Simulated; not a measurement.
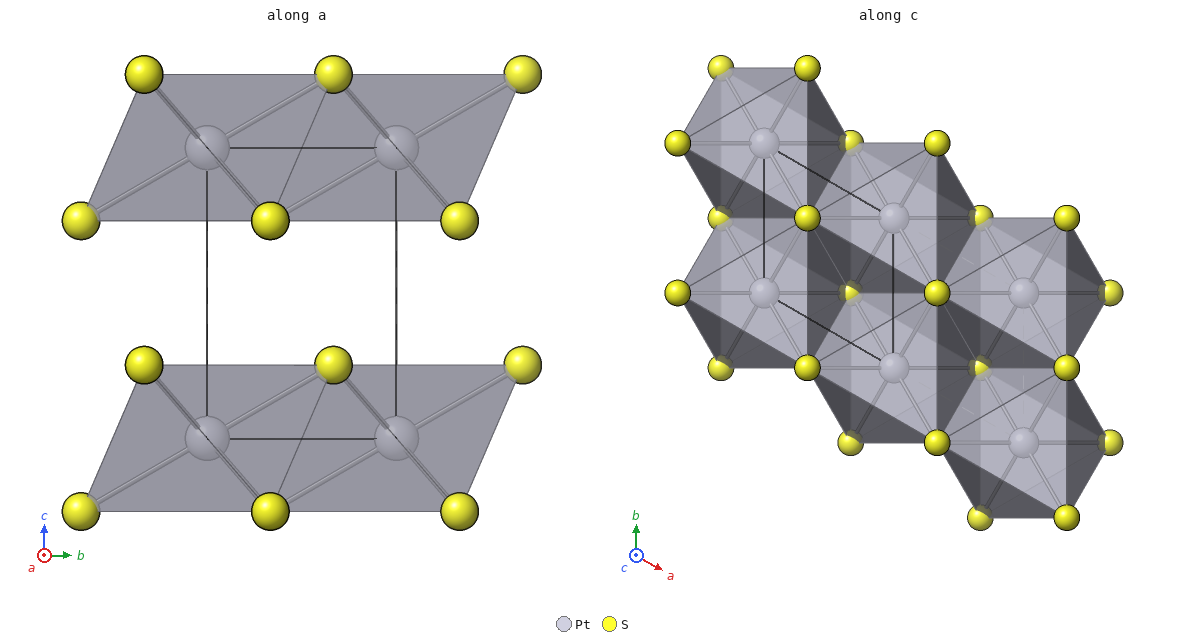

Drawn in the polyhedral manner and seen along the a axis and along the c axis. The conventional unit cell (solid box) is repeated to 2×1×1 cells. Some atoms of the next cells are drawn as well.

PtS₂, space group P-3m1 (No. 164), a = 3.57 Å, b = 3.57 Å, c = 4.75 Å, α = 90.00°, β = 90.00°, γ = 120.00°.

Calculation details: DFT PBEsol, scalar-relativistic, plane waves, PAW; plane-wave cutoff 420 eV, k-points about 0.21 Å⁻¹ apart, Gaussian smearing of 0.1 eV, no spin polarisation.

**Predict the gap.**

A semiconductor at this level, with a gap of 0.26 eV on the k-mesh (the true edges may lie between mesh points, so the gap can be somewhat smaller).

The cell started as a structure listed in the Materials Project, with elements exchanged, so it need not be a known form of the compound. Cell shown after relaxation with DFT PBEsol, scalar-relativistic, plane waves, PAW.

Time and hardware: the PBEsol cell relaxation behind this (9 atoms in its input) took 8.2 s of wall time on 2 threads of AMD EPYC 9R45 (Zen 5), with a peak memory of 0.65 GiB. The host was shared, and the program was a development build.
